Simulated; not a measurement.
# TiNH₂+ (quintet): wB97M-V, B2PLYP, RPA-PBE over vertical gaps between states and displaced geometries, def2-SVP, part 2 of 2

Gaussian basis; def2-SVP, all electrons in the functionals, frozen cores in the correlation of double hybrids and RPA.

**9. B2PLYP, charge 1, septet**

Contents of in.yaml:

```yaml
crystal:
  periodic: [false, false, false]
  atoms:
    - {symbol: Ti, position_ang: [0.000000, -0.000006, 0.574128]}
    - {symbol: N, position_ang: [0.000000, -0.000668, -1.638816]}
    - {symbol: H, position_ang: [0.000000, 0.829097, -2.237756]}
    - {symbol: H, position_ang: [0.000000, -0.819548, -2.253941]}
basis:
  gaussian: {orbitals: def2-SVP}
total_charge: 1
magnetization: {spin_polarized: true, initial_magnetization: 6}
hamiltonian: {xc: {name: B2PLYP}}
correlation: {electrons: outside_noble_gas}
```

Run with:

```bash
$ dft run in.yaml --threads 1 --pin off --events-out ev --progress --plain --max-ram 2393MiB
```

Output (excerpt; [...] marks lines left out):

```text
Functional definition: B2PLYP
  name "B2PLYP"
  cite "Grimme, J. Chem. Phys. 124, 034108 (2006) doi:10.1063/1.2148954"
  cite "Becke, Phys. Rev. A 38, 3098 (1988) doi:10.1103/PhysRevA.38.3098"
  cite "Lee, Yang & Parr, Phys. Rev. B 37, 785 (1988) doi:10.1103/PhysRevB.37.785"
[...]
597 factors; integrals over basis functions are off by at most 1.5e-3 eV
[...]
mean field -24605.02595961 eV, -904.2180261300 hartree, gradient 6.1e-9 eV, S^2 12.005551; 7 other end points of the search recorded, 0 dependent functions left out
10 core orbitals not correlated: weight in the atoms' cores, before any rotation towards them, 0.993 or more for the frozen orbitals, at most 0.005 for the correlated occupied ones
reference -24605.02610393 eV, -904.2180314336 hartree; 8, 2 occupied and 37, 43 virtual orbitals, 597 factors
second order -4.40207939 eV of doubles, -0.00000000 eV of singles
Total energy: -24606.21466536 eV, -904.2617102607 hartree
```

Run time: 22 s. Hardware: 1 thread of Arm Neoverse V2, shared host.

From the report: ⟨S²⟩ of the determinant 12.006 (pure septet: 12.00).

From charge 1, quintet: +209.5 kcal/mol.

**10. B2PLYP, displaced geometry v1**

Contents of in.yaml:

```yaml
crystal:
  periodic: [false, false, false]
  atoms:
    - {symbol: Ti, position_ang: [0.000317, 0.003162, 0.577799]}
    - {symbol: N, position_ang: [-0.000516, -0.013642, -1.646298]}
    - {symbol: H, position_ang: [0.047448, 0.875433, -2.287851]}
    - {symbol: H, position_ang: [-0.055329, -0.836027, -2.274234]}
basis:
  gaussian: {orbitals: def2-SVP}
total_charge: 1
magnetization: {spin_polarized: true, initial_magnetization: 4}
hamiltonian: {xc: {name: B2PLYP}}
correlation: {electrons: outside_noble_gas}
```

Launched as before.

Output (excerpt; [...] marks lines left out):

```text
Functional definition: B2PLYP
  name "B2PLYP"
  cite "Grimme, J. Chem. Phys. 124, 034108 (2006) doi:10.1063/1.2148954"
  cite "Becke, Phys. Rev. A 38, 3098 (1988) doi:10.1103/PhysRevA.38.3098"
  cite "Lee, Yang & Parr, Phys. Rev. B 37, 785 (1988) doi:10.1103/PhysRevB.37.785"
[...]
597 factors; integrals over basis functions are off by at most 1.1e-3 eV
[...]
mean field -24613.77354895 eV, -904.5394941092 hartree, gradient 2.4e-10 eV, S^2 6.005332; 6 other end points of the search recorded, 0 dependent functions left out
10 core orbitals not correlated: weight in the atoms' cores, before any rotation towards them, 0.999 or more for the frozen orbitals, at most 0.000 for the correlated occupied ones
reference -24613.77367743 eV, -904.5394988306 hartree; 7, 3 occupied and 38, 42 virtual orbitals, 597 factors
second order -5.36030853 eV of doubles, -0.00000000 eV of singles
Total energy: -24615.22096074 eV, -904.5926855111 hartree
```

It took 39 s on 1 thread of Arm Neoverse V2, shared host.

From the report: ⟨S²⟩ of the determinant 6.005 (pure quintet: 6.00).

From charge 1, quintet: +1.8 kcal/mol.

**11. B2PLYP, displaced geometry v2**

Contents of in.yaml:

```yaml
crystal:
  periodic: [false, false, false]
  atoms:
    - {symbol: Ti, position_ang: [0.037619, -0.000211, 0.571191]}
    - {symbol: N, position_ang: [-0.127255, 0.007501, -1.630159]}
    - {symbol: H, position_ang: [-0.050634, 0.804842, -2.237280]}
    - {symbol: H, position_ang: [0.032474, -0.899072, -2.235251]}
basis:
  gaussian: {orbitals: def2-SVP}
total_charge: 1
magnetization: {spin_polarized: true, initial_magnetization: 4}
hamiltonian: {xc: {name: B2PLYP}}
correlation: {electrons: outside_noble_gas}
```

The command is unchanged.

Output (excerpt; [...] marks lines left out):

```text
Functional definition: B2PLYP
  name "B2PLYP"
  cite "Grimme, J. Chem. Phys. 124, 034108 (2006) doi:10.1063/1.2148954"
  cite "Becke, Phys. Rev. A 38, 3098 (1988) doi:10.1103/PhysRevA.38.3098"
  cite "Lee, Yang & Parr, Phys. Rev. B 37, 785 (1988) doi:10.1103/PhysRevB.37.785"
[...]
598 factors; integrals over basis functions are off by at most 1.1e-3 eV
[...]
mean field -24613.72004808 eV, -904.5375279882 hartree, gradient 1.9e-9 eV, S^2 6.005123; 6 other end points of the search recorded, 0 dependent functions left out
10 core orbitals not correlated: weight in the atoms' cores, before any rotation towards them, 0.999 or more for the frozen orbitals, at most 0.001 for the correlated occupied ones
reference -24613.72017670 eV, -904.5375327150 hartree; 7, 3 occupied and 38, 42 virtual orbitals, 598 factors
second order -5.34382472 eV of doubles, -0.00000000 eV of singles
Total energy: -24615.16300937 eV, -904.5905558378 hartree
```

It took 33 s on 1 thread of Arm Neoverse V2, shared host.

From the report: ⟨S²⟩ of the determinant 6.005 (pure quintet: 6.00).

From charge 1, quintet: +3.2 kcal/mol.

**12. RPA-PBE, charge 1, quintet**

Contents of in.yaml:

```yaml
crystal:
  periodic: [false, false, false]
  atoms:
    - {symbol: Ti, position_ang: [0.000000, -0.000006, 0.574128]}
    - {symbol: N, position_ang: [0.000000, -0.000668, -1.638816]}
    - {symbol: H, position_ang: [0.000000, 0.829097, -2.237756]}
    - {symbol: H, position_ang: [0.000000, -0.819548, -2.253941]}
basis:
  gaussian: {orbitals: def2-SVP}
total_charge: 1
magnetization: {spin_polarized: true, initial_magnetization: 4}
hamiltonian: {xc: {name: PBE}}
correlation: {method: rpa, electrons: outside_noble_gas}
```

Launched as before.

Output (excerpt; [...] marks lines left out):

```text
Functional definition: PBE
  name "PBE"
  cite "Perdew, Burke & Ernzerhof, Phys. Rev. Lett. 77, 3865 (1996) doi:10.1103/PhysRevLett.77.3865"
  parent pbe
[...]
597 factors; integrals over basis functions are off by at most 1.5e-3 eV
[...]
mean field -24615.31370318 eV, -904.5960937331 hartree, gradient 5.5e-10 eV, S^2 6.002610; 17 other end points of the search recorded, 0 dependent functions left out
10 core orbitals not correlated: weight in the atoms' cores, before any rotation towards them, 0.999 or more for the frozen orbitals, at most 0.000 for the correlated occupied ones
reference -24589.00854606 eV, -903.6293970392 hartree; 7, 3 occupied and 38, 42 virtual orbitals, 597 factors
Total energy: -24597.94700180 eV, -903.9578792287 hartree
```

Run time: 58 s. Hardware: 1 thread of Arm Neoverse V2, shared host.

From the report: ⟨S²⟩ of the determinant 6.003 (pure quintet: 6.00).

**13. RPA-PBE, charge 1, triplet**

Edit in.yaml of step 12 so:

```diff
@@ -10,3 +10,3 @@
 total_charge: 1
-magnetization: {spin_polarized: true, initial_magnetization: 4}
+magnetization: {spin_polarized: true, initial_magnetization: 2}
 hamiltonian: {xc: {name: PBE}}
```

Same command.

Output (excerpt; [...] marks lines left out):

```text
Functional definition: PBE
  name "PBE"
  cite "Perdew, Burke & Ernzerhof, Phys. Rev. Lett. 77, 3865 (1996) doi:10.1103/PhysRevLett.77.3865"
  parent pbe
[...]
597 factors; integrals over basis functions are off by at most 1.5e-3 eV
[...]
mean field -24616.78273469 eV, -904.6500796453 hartree, gradient 3.5e-9 eV, S^2 2.156611; 14 other end points of the search recorded, 0 dependent functions left out
10 core orbitals not correlated: weight in the atoms' cores, before any rotation towards them, 1.000 or more for the frozen orbitals, at most 0.000 for the correlated occupied ones
reference -24588.09332451 eV, -903.5957632674 hartree; 6, 4 occupied and 39, 41 virtual orbitals, 597 factors
Total energy: -24599.06363962 eV, -903.9989149117 hartree
```

Wall time 59 s (1 thread of Arm Neoverse V2, shared host).

From the report: ⟨S²⟩ of the determinant 2.157 (pure triplet: 2.00).

From charge 1, quintet: -25.8 kcal/mol.

**14. RPA-PBE, charge 1, septet**

Edit in.yaml of step 13 so:

```diff
@@ -10,3 +10,3 @@
 total_charge: 1
-magnetization: {spin_polarized: true, initial_magnetization: 2}
+magnetization: {spin_polarized: true, initial_magnetization: 6}
 hamiltonian: {xc: {name: PBE}}
```

Launched as before.

Output (excerpt; [...] marks lines left out):

```text
Functional definition: PBE
  name "PBE"
  cite "Perdew, Burke & Ernzerhof, Phys. Rev. Lett. 77, 3865 (1996) doi:10.1103/PhysRevLett.77.3865"
  parent pbe
[...]
597 factors; integrals over basis functions are off by at most 1.5e-3 eV
[...]
mean field -24606.62393213 eV, -904.2767505369 hartree, gradient 6.9e-9 eV, S^2 12.002681; 16 other end points of the search recorded, 0 dependent functions left out
10 core orbitals not correlated: weight in the atoms' cores, before any rotation towards them, 0.996 or more for the frozen orbitals, at most 0.003 for the correlated occupied ones
reference -24580.52301873 eV, -903.3175596613 hartree; 8, 2 occupied and 37, 43 virtual orbitals, 597 factors
Total energy: -24588.89268267 eV, -903.6251391379 hartree
```

Wall time 35 s (1 thread of Arm Neoverse V2, shared host).

From the report: ⟨S²⟩ of the determinant 12.003 (pure septet: 12.00).

From charge 1, quintet: +208.8 kcal/mol.

**15. RPA-PBE, displaced geometry v1**

Contents of in.yaml:

```yaml
crystal:
  periodic: [false, false, false]
  atoms:
    - {symbol: Ti, position_ang: [0.000317, 0.003162, 0.577799]}
    - {symbol: N, position_ang: [-0.000516, -0.013642, -1.646298]}
    - {symbol: H, position_ang: [0.047448, 0.875433, -2.287851]}
    - {symbol: H, position_ang: [-0.055329, -0.836027, -2.274234]}
basis:
  gaussian: {orbitals: def2-SVP}
total_charge: 1
magnetization: {spin_polarized: true, initial_magnetization: 4}
hamiltonian: {xc: {name: PBE}}
correlation: {method: rpa, electrons: outside_noble_gas}
```

Same command.

Output (excerpt; [...] marks lines left out):

```text
Functional definition: PBE
  name "PBE"
  cite "Perdew, Burke & Ernzerhof, Phys. Rev. Lett. 77, 3865 (1996) doi:10.1103/PhysRevLett.77.3865"
  parent pbe
[...]
597 factors; integrals over basis functions are off by at most 1.1e-3 eV
[...]
mean field -24615.27046869 eV, -904.5945048948 hartree, gradient 4.0e-10 eV, S^2 6.002845; 12 other end points of the search recorded, 0 dependent functions left out
10 core orbitals not correlated: weight in the atoms' cores, before any rotation towards them, 0.999 or more for the frozen orbitals, at most 0.000 for the correlated occupied ones
reference -24588.85971963 eV, -903.6239277686 hartree; 7, 3 occupied and 38, 42 virtual orbitals, 597 factors
Total energy: -24597.89286550 eV, -903.9558897563 hartree
```

It took 51 s on 1 thread of Arm Neoverse V2, shared host.

From the report: ⟨S²⟩ of the determinant 6.003 (pure quintet: 6.00).

From charge 1, quintet: +1.2 kcal/mol.

**16. RPA-PBE, displaced geometry v2**

Contents of in.yaml:

```yaml
crystal:
  periodic: [false, false, false]
  atoms:
    - {symbol: Ti, position_ang: [0.037619, -0.000211, 0.571191]}
    - {symbol: N, position_ang: [-0.127255, 0.007501, -1.630159]}
    - {symbol: H, position_ang: [-0.050634, 0.804842, -2.237280]}
    - {symbol: H, position_ang: [0.032474, -0.899072, -2.235251]}
basis:
  gaussian: {orbitals: def2-SVP}
total_charge: 1
magnetization: {spin_polarized: true, initial_magnetization: 4}
hamiltonian: {xc: {name: PBE}}
correlation: {method: rpa, electrons: outside_noble_gas}
```

The command is unchanged.

Output (excerpt; [...] marks lines left out):

```text
Functional definition: PBE
  name "PBE"
  cite "Perdew, Burke & Ernzerhof, Phys. Rev. Lett. 77, 3865 (1996) doi:10.1103/PhysRevLett.77.3865"
  parent pbe
[...]
598 factors; integrals over basis functions are off by at most 1.1e-3 eV
[...]
mean field -24615.20629459 eV, -904.5921465400 hartree, gradient 6.5e-10 eV, S^2 6.002764; 12 other end points of the search recorded, 0 dependent functions left out
10 core orbitals not correlated: weight in the atoms' cores, before any rotation towards them, 0.999 or more for the frozen orbitals, at most 0.000 for the correlated occupied ones
reference -24588.81128154 eV, -903.6221477016 hartree; 7, 3 occupied and 38, 42 virtual orbitals, 598 factors
Total energy: -24597.81720228 eV, -903.9531091845 hartree
```

It took 68 s on 1 thread of Arm Neoverse V2, shared host.

From the report: ⟨S²⟩ of the determinant 6.003 (pure quintet: 6.00).

From charge 1, quintet: +3.0 kcal/mol.

**17. The comparison**

No level is safe as a reference over these points; UCCSD(T) serves as a yardstick only. It comes from earlier runs at the same points. Energies in kcal/mol, counted from charge 1, quintet; blanks weren't run or aren't comparable.

| level | quintet to triplet | quintet to septet | displacement v1 | displacement v2 |
| --- | --- | --- | --- | --- |
| UCCSD(T) | -24.6 | 210.1 | 1.6 | 3.2 |
| wB97M-V | -25.8 | 209.8 | 1.8 | 3.2 |
| B2PLYP | -26.5 | 209.5 | 1.8 | 3.2 |
| RPA-PBE | -25.8 | 208.8 | 1.2 | 3.0 |

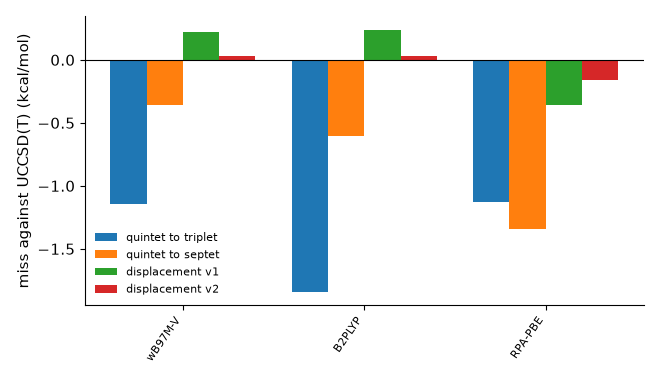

Misses of the gaps against UCCSD(T).

Largest miss and mean time a point (UCCSD(T) took 55 s a point; shared hosts):

| level | largest miss (kcal/mol) | where | time a point |
| --- | --- | --- | --- |
| wB97M-V | -1.1 | quintet to triplet | 70 s |
| B2PLYP | -1.8 | quintet to triplet | 31 s |
| RPA-PBE | -1.3 | quintet to septet | 54 s |

**18. Results**

What follows sums up all 2 parts.

| quantity | value |
| --- | --- |
| quintet to triplet, UCCSD(T) | -24.6 kcal/mol |
| quintet to septet, UCCSD(T) | 210.1 kcal/mol |
| displacement v1, UCCSD(T) | 1.6 kcal/mol |
| displacement v2, UCCSD(T) | 3.2 kcal/mol |
| largest miss, wB97M-V | -1.1 kcal/mol (quintet to triplet) |
| largest miss, B2PLYP | -1.8 kcal/mol (quintet to triplet) |
| largest miss, RPA-PBE | -1.3 kcal/mol (quintet to septet) |

Of the functionals, wB97M-V keep the smallest largest miss at the points compared (at most 1.1 kcal/mol) and B2PLYP strays most (1.8 kcal/mol, at quintet to triplet). Functionals and the yardstick converge differently with the basis, so part of each miss in def2-SVP is the basis. The yardstick itself may be off where one determinant is a poor start.
